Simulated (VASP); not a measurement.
**Run report: Ta, single-point calculation**

- system: Ta (Fm-3m, 1 atom in the cell)
- method: Kohn-Sham DFT of a periodic cell, PBEsol, VASP PAW PBE potentials, recommended, no spin polarisation (VASP 6.6.1)

The structure derives from an entry of the Crystallography Open Database. It belongs to a series of runs on one base structure; here: strain -0.015 along x and y, -0.015 along z, atoms carried along.

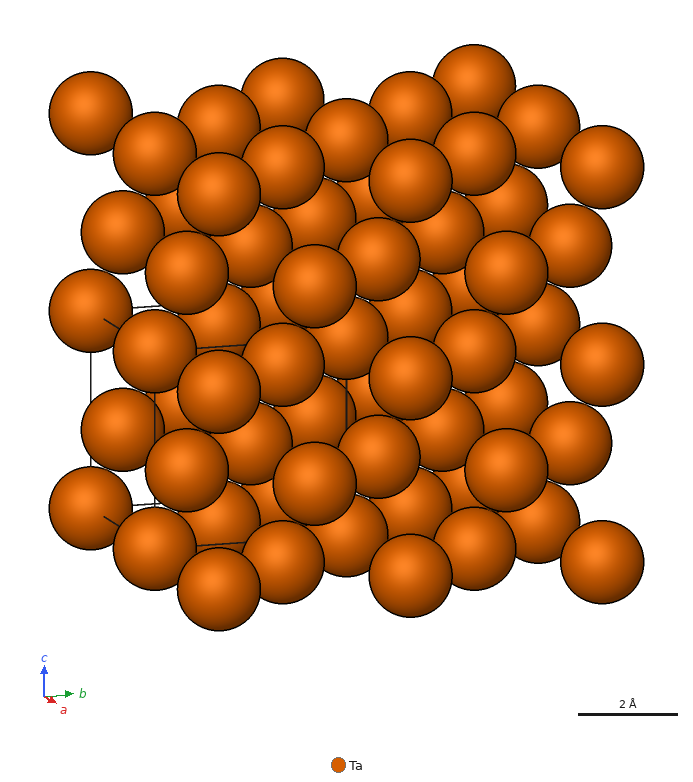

**Figure 1.** The structure (spheres-only view of the cell 4 times as large as that of the calculation, set on its symmetry axes, repeated 2 × 2 × 2, seen slightly off an axis).

### INCAR
```
SYSTEM = Ta
ALGO = Normal
EDIFF = 1E-7
ENCUT = 520
GGA = PS
ISIF = 2
ISMEAR = 0
LASPH = .True.
LCHARG = .False.
LREAL = .False.
LWAVE = .False.
NBANDS = 12
NELM = 100
PREC = Accurate
SIGMA = 0.15
```

### KPOINTS
```
k-points
0
Gamma
  24 24 24
  0 0 0
```

### POSCAR
```
Ta
1.0
    0.0000000000      2.0564783048      2.0564783048
    2.0564783048      0.0000000000      2.0564783048
    2.0564783048      2.0564783048      0.0000000000
Ta
1
Direct
    0.0000000000      0.0000000000      0.0000000000
```

Command:
```bash
cat potpaw_PBE.64/Ta_pv/POTCAR > POTCAR
mpirun -np 1 vasp_std > vasp.out
```

### OSZICAR
```
N       E                     dE             d eps       ncg     rms          rms(c)
DAV:   1     0.603953970450E+02    0.60395E+02   -0.60860E+03  9944   0.883E+02
DAV:   2    -0.117866696405E+02   -0.72182E+02   -0.70341E+02 10992   0.246E+02
DAV:   3    -0.127666908984E+02   -0.98002E+00   -0.97301E+00 11940   0.271E+01
DAV:   4    -0.127691555368E+02   -0.24646E-02   -0.24644E-02 10832   0.151E+00
DAV:   5    -0.127691628630E+02   -0.73262E-05   -0.73270E-05 11876   0.792E-02    0.144E+01
DAV:   6    -0.123927707993E+02    0.37639E+00   -0.29713E-01 11628   0.571E+00    0.707E+00
DAV:   7    -0.122694052585E+02    0.12337E+00   -0.29696E-01 11560   0.517E+00    0.315E-01
DAV:   8    -0.122673625041E+02    0.20428E-02   -0.56028E-03 10820   0.790E-01    0.206E-01
DAV:   9    -0.122672553123E+02    0.10719E-03   -0.22205E-04 11444   0.153E-01    0.242E-02
DAV:  10    -0.122672533065E+02    0.20058E-05   -0.54364E-06 11188   0.240E-02    0.250E-03
DAV:  11    -0.122672533102E+02   -0.37321E-08   -0.10210E-07  7624   0.363E-03
   1 F= -.12267253E+02 E0= -.12260746E+02  d E =-.130141E-01
```

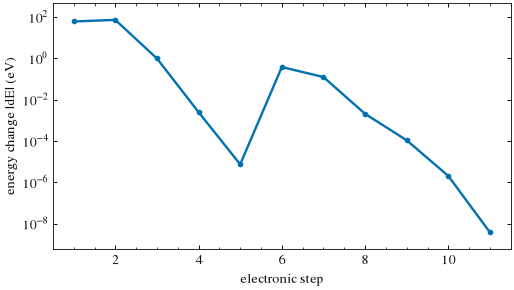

**Figure 2.** Convergence of the self-consistent field: energy change |dE| against the electronic step. It takes 11 electronic steps. The density is held fixed in the first few steps, and dE rises again when its update begins.

### Parts of OUTCAR
```
SYSTEM = Ta
   EDIFF = 1E-7
   ENCUT = 520
   GGA = PS
   ISIF = 2
   ISMEAR = 0
   LASPH = .True.
   LREAL = .False.
   NELM = 100
   PREC = Accurate

 ion  position               nearest neighbor table
   1  0.000  0.000  0.000-

  LATTYP: Found a face centered cubic cell.
 ALAT       =     4.1129566096

  Lattice vectors:

 A1 = (   0.0000000000,   2.0564783048,   2.0564783048)
 A2 = (   2.0564783048,   0.0000000000,   2.0564783048)
 A3 = (   2.0564783048,   2.0564783048,   0.0000000000)

Analysis of symmetry for initial positions (statically):
=====================================================================
 Subroutine PRICEL returns:
 Original cell was already a primitive cell.

 Routine SETGRP: Setting up the symmetry group for a
 face centered cubic supercell.

 Subroutine GETGRP returns: Found 48 space group operations
 (whereof 48 operations were pure point group operations)
 out of a pool of 48 trial point group operations.

The static configuration has the point symmetry O_h .

Analysis of symmetry for dynamics (positions and initial velocities):
=====================================================================
 Subroutine PRICEL returns:
 Original cell was already a primitive cell.

 Routine SETGRP: Setting up the symmetry group for a
 face centered cubic supercell.

 Subroutine GETGRP returns: Found 48 space group operations
 (whereof 48 operations were pure point group operations)
 out of a pool of 48 trial point group operations.

The dynamic configuration has the point symmetry O_h .

 Subroutine INISYM returns: Found 48 space group operations
 (whereof 48 operations are pure point group operations),
 and found     1 'primitive' translations

----------------------------------------------------------------------------------------

                                     Primitive cell

  volume of cell :      17.3941

  direct lattice vectors                    reciprocal lattice vectors
     0.000000000  2.056478305  2.056478305    -0.243134099  0.243134099  0.243134099
     2.056478305  0.000000000  2.056478305     0.243134099 -0.243134099  0.243134099
     2.056478305  2.056478305  0.000000000     0.243134099  0.243134099 -0.243134099

  length of vectors
     2.908299509  2.908299509  2.908299509     0.421120613  0.421120613  0.421120613

  position of ions in fractional coordinates (direct lattice)
     0.000000000  0.000000000  0.000000000

  ion indices of the primitive-cell ions
   primitive index   ion index
                 1           1

----------------------------------------------------------------------------------------

 KPOINTS: k-points

Automatic generation of k-mesh.
 Grid dimensions read from file:
 generate k-points for:   24   24   24

 Generating k-lattice:

  Cartesian coordinates                     Fractional coordinates (reciprocal lattice)
    -0.010130587  0.010130587  0.010130587     0.041666667  0.000000000  0.000000000
     0.010130587 -0.010130587  0.010130587     0.000000000  0.041666667  0.000000000
     0.010130587  0.010130587 -0.010130587     0.000000000  0.000000000  0.041666667

  Length of vectors
     0.017546692  0.017546692  0.017546692

  Shift w.r.t. Gamma in fractional coordinates (k-lattice)
     0.000000000  0.000000000  0.000000000

 Subroutine IBZKPT returns following result:
 ===========================================

 Found    413 irreducible k-points:

 Following reciprocal coordinates:
            Coordinates               Weight
  0.000000  0.000000  0.000000      1.000000
  0.041667  0.000000  0.000000      8.000000
  0.083333  0.000000  0.000000      8.000000
  0.125000  0.000000  0.000000      8.000000
  0.166667  0.000000  0.000000      8.000000
  0.208333  0.000000  0.000000      8.000000
  0.250000  0.000000  0.000000      8.000000
  0.291667  0.000000  0.000000      8.000000
  0.333333  0.000000  0.000000      8.000000
  0.375000  0.000000  0.000000      8.000000
  0.416667  0.000000  0.000000      8.000000
  0.458333  0.000000  0.000000      8.000000
  0.500000  0.000000  0.000000      4.000000
  0.041667  0.041667  0.000000      6.000000
  0.083333  0.041667  0.000000     24.000000
  0.125000  0.041667  0.000000     24.000000
  0.166667  0.041667  0.000000     24.000000
  0.208333  0.041667  0.000000     24.000000
  0.250000  0.041667  0.000000     24.000000
  0.291667  0.041667  0.000000     24.000000
  0.333333  0.041667  0.000000     24.000000
  0.375000  0.041667  0.000000     24.000000
  0.416667  0.041667  0.000000     24.000000
  0.458333  0.041667  0.000000     24.000000
 [... further k-points ...]
   k-points           NKPTS =    413   k-points in BZ     NKDIM =    413   number of bands    NBANDS=     12
   number of dos      NEDOS =    301   number of ions     NIONS =      1
   total plane-waves  NPLWV =  13824
   dimension x,y,z NGX =    24 NGY =   24 NGZ =   24
   dimension x,y,z NGXF=    48 NGYF=   48 NGZF=   48
   ions per type =               1
   NGX,Y,Z   is equivalent  to a cutoff of  13.72, 13.72, 13.72 a.u.
   NGXF,Y,Z  is equivalent  to a cutoff of  27.44, 27.44, 27.44 a.u.
 SYSTEM =  Ta
   PREC   = accura    normal or accurate (medium, high low for compatibility)
   ISTART =      0    job   : 0-new  1-cont  2-samecut
   ICHARG =      2    charge: 1-file 2-atom 10-const
   ISPIN  =      1    spin polarized calculation?
   LNONCOLLINEAR =      F non collinear calculations
   LSORBIT =      F    spin-orbit coupling
   LASPH  =      T    aspherical Exc in radial PAW
   ENCUT  =  520.0 eV  38.22 Ry    6.18 a.u.   5.41  5.41  5.41*2*pi/ulx,y,z
   NELM   =    100;   NELMIN=  2; NELMDL= -5     # of ELM steps
   EDIFF  = 0.1E-06   stopping-criterion for ELM
   LREAL  =      F    real-space projection
   EDIFFG = 0.1E-05   stopping-criterion for IOM
   NSW    =      0    number of steps for IOM
   IBRION =     -1    ionic relax: 0-MD 1-quasi-New 2-CG
   NFREE  =      0    steps in history (QN), initial steepest desc. (CG)
   ISIF   =      2    stress and relaxation
   ISYM   =      2    0-nonsym 1-usesym 2-fastsym
   POTIM  = 0.5000    time-step for ionic-motion
   TEBEG  =    0.0;   TEEND  =   0.0 temperature during run
   PSTRESS=    0.0 pullay stress
   NELECT =      11.0000    total number of electrons
   NUPDOWN=      -1.0000    fix difference up-down
   EMIN   =  10.00;   EMAX   =-10.00  energy-range for DOS
   EFERMI =   0.00;   METHOD = LEGACY
   ISMEAR =     0;   SIGMA  =   0.15  broadening in eV -4-tet -1-fermi 0-gaus
   EFERMI_NEDOS =   21; number of points for ismear=-14 and -15
   IALGO  =     38    algorithm
   IMIX   =      4    mixing-type and parameters
     AMIX     =   0.40;   BMIX     =  1.00
     AMIX_MAG =   1.60;   BMIX_MAG =  1.00
  volume/ion in A,a.u.               =      17.39       117.38
  Fermi-wavevector in a.u.,A,eV,Ry     =   1.405200  2.655444 26.865903  1.974588
  Thomas-Fermi vector in A             =   2.527685
   LORBIT       =      0    0 simple, 1 ext, 2 COOP (PROOUT), +10 PAW based schemes
   GGA     = PS    functional components
   LHFCALC =     F    Hartree Fock is set to
   AEXX    =    0.0000 exact exchange contribution
   IVDW    =     0    specifies the selected vdW correction
   LEPSILON=     F    determine dielectric tensor
   LRPA    =     F    only Hartree local field effects (RPA)
 non-spin polarized calculation
 Gauss-broadening in eV      SIGMA  =   0.15
  energy-cutoff  :      520.00
  volume of cell :       17.39
 maximum number of plane-waves:       489
 NGX is ok and might be reduce to    24
   NGX = 11   NGY = 11   NGZ = 11

 number of electron      10.9999999 magnetization

 Free energy of the ion-electron system (eV)
  ---------------------------------------------------
  ext. energy  EPLUGINS =         0.00000000
  ---------------------------------------------------
  free energy    TOTEN  =       -12.26725331 eV

  energy without entropy =      -12.25423918  energy(sigma->0) =      -12.26074625

 E-fermi :   6.0076     XC(G=0): -12.9105     alpha+bet :-13.7710

 val. band max:        6.0045279378   @ k =  -0.4167   0.2917   0.0000
 cond. band min:       6.0107198772   @ k =  -0.4583   0.0417   0.0000
 fundamental gap:      0.0061919394
 Fermi energy:         6.0075734608

 k-point     1 :       0.0000    0.0000    0.0000
  band No.  band energies     occupation
      1     -27.2908      2.00000
      2     -27.2908      2.00000
      3     -27.2908      2.00000
      4      -2.4579      2.00000
      5       6.4049      0.00018
      6       6.4049      0.00018
      7       6.4049      0.00018
      8       9.7218      0.00000
      9       9.7218      0.00000
     10      18.7404      0.00000
     11      20.3522      0.00000
     12      23.9272      0.00000

 k-point     2 :       0.0417    0.0000    0.0000
  band No.  band energies     occupation
      1     -27.3154      2.00000
      2     -27.2939      2.00000
      3     -27.2939      2.00000
      4      -2.3804      2.00000
      5       6.3360      0.00196
      6       6.4423      0.00004
      7       6.4423      0.00004
      8       9.6819      0.00000
      9       9.6819      0.00000
     10      18.9050      0.00000
     11      20.3518      0.00000
     12      23.5009      0.00000

 k-point     3 :       0.0833    0.0000    0.0000
  band No.  band energies     occupation
      1     -27.3870      2.00000
      2     -27.3027      2.00000
      3     -27.3027      2.00000
      4      -2.1528      2.00000
      5       6.1469      0.18895
      6       6.5471      0.00000
      7       6.5471      0.00000
      8       9.5785      0.00000
      9       9.5785      0.00000
     10      19.3697      0.00000
     11      20.3510      0.00000
     12      22.6380      0.00000

 k-point     4 :       0.1250    0.0000    0.0000
  band No.  band energies     occupation
      1     -27.4994      2.00000
      2     -27.3167      2.00000
      3     -27.3167      2.00000
      4      -1.7898      2.00000
      5       5.8819      1.76408
      6       6.6926      0.00000
      7       6.6926      0.00000
      8       9.4587      0.00000
      9       9.4587      0.00000
     10      20.0084      0.00000
     11      20.3497      0.00000
     12      21.7975      0.00000

 k-point     5 :       0.1667    0.0000    0.0000
  band No.  band energies     occupation
      1     -27.6432      2.00000
      2     -27.3348      2.00000
      3     -27.3348      2.00000
      4      -1.3178      2.00000
      5       5.5985      1.99989
      6       6.8288      0.00000
      7       6.8288      0.00000
      8       9.3979      0.00000
      9       9.3979      0.00000
     10      20.1822      0.00000
     11      20.3655      0.00000
     12      21.6439      0.00000

 [... the levels of 18 k-points are left out ...]

 k-point    24 :       0.4583    0.0417    0.0000
  band No.  band energies     occupation
      1     -28.5650      2.00000
      2     -27.4698      2.00000
      3     -27.4686      2.00000
      4       1.0960      2.00000
      5       6.0202      0.90499
      6       6.2588      0.01785
      7       6.7003      0.00000
      8      12.0586      0.00000
      9      12.2633      0.00000
     10      17.1287      0.00000
     11      18.9766      0.00000
     12      20.3713      0.00000

 [... further k-points ...]

------------------------ aborting loop because EDIFF is reached ----------------------------------------

  FORCE on cell =-STRESS in cart. coord.  units (eV):
  Direction    XX          YY          ZZ          XY          YZ          ZX
  --------------------------------------------------------------------------------------
  -------------------------------------------------------------------------------------
  Total        1.1242917      1.1242917      1.1242917     -0.0000000      0.0000000     -0.0000000
  in kB      103.5588471    103.5588471    103.5588471     -0.0000000      0.0000000     -0.0000000
  external PRESSURE =     103.5588471 kB  Pullay stress =       0.0000000 kB

 VOLUME and BASIS-vectors are now :
 -----------------------------------------------------------------------------
  energy-cutoff  :      520.00
  volume of cell :       17.39
      direct lattice vectors                 reciprocal lattice vectors
     0.000000000  2.056478305  2.056478305    -0.243134099  0.243134099  0.243134099
     2.056478305  0.000000000  2.056478305     0.243134099 -0.243134099  0.243134099
     2.056478305  2.056478305  0.000000000     0.243134099  0.243134099 -0.243134099

 POSITION                                       TOTAL-FORCE (eV/Angst)
 -----------------------------------------------------------------------------------
      0.00000      0.00000      0.00000        -0.000000      0.000000      0.000000
 -----------------------------------------------------------------------------------
    total drift:                                0.000000      0.000000      0.000000

  FREE ENERGIE OF THE ION-ELECTRON SYSTEM (eV)
  ---------------------------------------------------
  free  energy   TOTEN  =       -12.2672533102 eV

  energy  without entropy=      -12.2542391849  energy(sigma->0) =      -12.26074625
```

### CONTCAR
```
Ta
   1.00000000000000
     0.0000000000000000    2.0564783048000002    2.0564783048000002
     2.0564783048000002    0.0000000000000000    2.0564783048000002
     2.0564783048000002    2.0564783048000002    0.0000000000000000
  Ta
     1
Direct
     0.0000000000000000    0.0000000000000000    0.0000000000000000

  0.00000000E+00  0.00000000E+00  0.00000000E+00
```

### Summary

| quantity | value |
| --- | --- |
| outcome | converged |
| space group (tolerance 0.01 Å) | Fm-3m (225) |
| electrons treated | 11 |
| free energy | −12.2673 eV |
| Fermi energy | 6.008 eV |
| gap on the k-point mesh | none (metallic) |
| pressure | 10.36 GPa |
| largest force (length of the vector) | under 0.001 eV/Å |
| hardware | 1 thread of Intel Xeon (Granite Rapids), 160 GiB of memory available, shared host |
| wall time | 21 s |
| peak memory | 0.2 GiB |

Spin–orbit coupling is left out, which matters for Ta. The cell is under a pressure of 10.4 GPa at this level, so it is not at its equilibrium volume.
